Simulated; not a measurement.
Related calculations, starting from SnPHO3 (Cc).

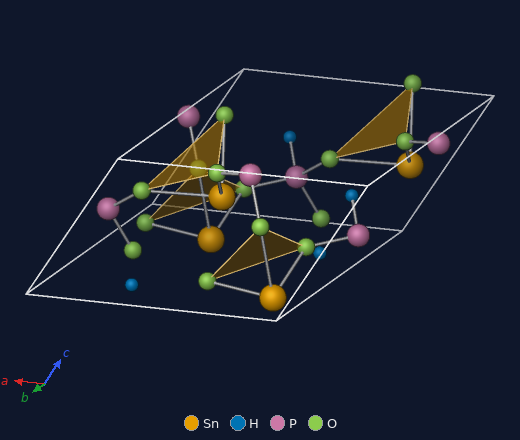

The structure (tin orange, hydrogen blue, phosphorus pink, oxygen green). Bonds to atoms that aren't drawn are left out. Some periodic images of atoms are drawn too.

```
Sn H P O
1.0
     3.53785   -6.17340    0.00000
     3.53785    6.17340    0.00000
    -2.40645    0.00000    4.01611
Sn H P O
2 2 2 6
Direct
  0.03463 0.75762 0.94131
  0.75762 0.03463 0.44131
  0.41254 0.30196 0.89693
  0.30196 0.41254 0.39693
  0.63862 0.36570 0.10893
  0.36570 0.63862 0.60893
  0.76269 0.60704 0.41906
  0.60704 0.76269 0.91906
  0.56563 0.14316 0.17399
  0.14316 0.56563 0.67399
  0.79227 0.39886 0.91665
  0.39886 0.79227 0.41665
```

Geometry: measured cell, ions relaxed with PBE. The runs that relaxed it are not among those shown.

Gaps on one mesh (2×2×4 mesh, 731 empty bands, screening to 150 eV, PAW set soft_1 files) as the start is changed. Program: an electronic-structure code.

| run | exact-exchange fraction | start gap (eV) | G0W0 gap (eV) |
| --- | --- | --- | --- |
| PBE | 0 | 3.596 | 5.282 |
| PBE with 10 % exact exchange | 0.1 | 4.262 | 5.597 |
| PBE with 30 % exact exchange | 0.3 | 5.609 | 6.151 |
| PBE with 50 % exact exchange | 0.5 | 6.973 | 6.625 |
| PBE with 60 % exact exchange | 0.6 | 7.659 | 6.839 |

Question: Fit the last column against the exact-exchange fraction by a straight line and predict the withheld run, PBE with 40 % exact exchange (exact-exchange fraction = 0.4). How good is the prediction?

Least squares: the means are x = 0.3 and y = 6.099 eV; Σ(x − x̄)(y − ȳ) = 0.6728 and Σ(x − x̄)² = 0.26, so the slope is 2.588.

G0W0: 5.322 +2.5878 x eV, with an r.m.s. residual of 0.035 eV. It predicts 6.358 eV; the run gave 6.396 eV, a miss of +0.038 eV, 2 % of the range of the series. The prediction is good.

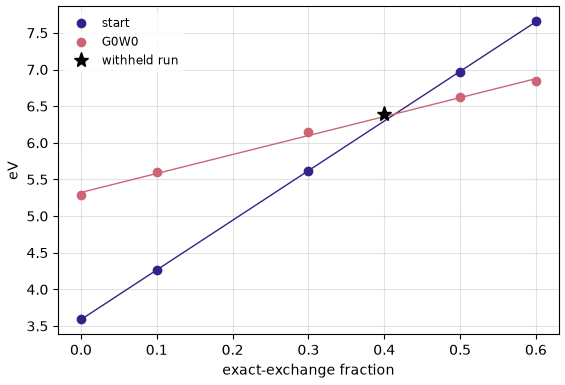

The fit and the withheld run.

The start's gap rises by 6.77 eV per unit and the G0W0 gap by 2.59 eV, 38 % of it: G0W0 removes part of the dependence on its start, not all.

Limits: not at the basis limit; no spin-orbit coupling; coarse k mesh.

Measured cost of this study's runs, whether or not they are used above (G0W0, SnPHO3, 12 atoms, k-mesh 2×2×4, cutoff 420 eV, 731 empty bands, screening cutoff 150 eV, contour deformation), all on 1 × NVIDIA H100 80GB HBM3 (shared by up to 6 runs) with 2 threads of AMD EPYC 7R13 (Zen 3), shared host:

| level | runs | wall time |
| --- | --- | --- |
| PBE | 1 | 37 s |
| PBE-type hybrid | 5 | 86 s to 2.2 min each |

[Paths, hosts, dates, memory and timing lines, banners, echoed tables and standing remarks are left out of the program output.]

[Logs are printed without paths, hosts, clocks, repeated set-up lines and the standing remarks that a program may print on its own settings, such as how far it seeks lower states.]

[Runs of the session that timed out or met a known fault of the program may be left out.]

[Cells called generated may have been cut or substituted from an entry of the Crystallography Open Database or the Materials Project.]

[Hosts, paths, dates, database ids (printed as entryN), source tags and the programs' standing remarks are cut or masked in the printed files.]
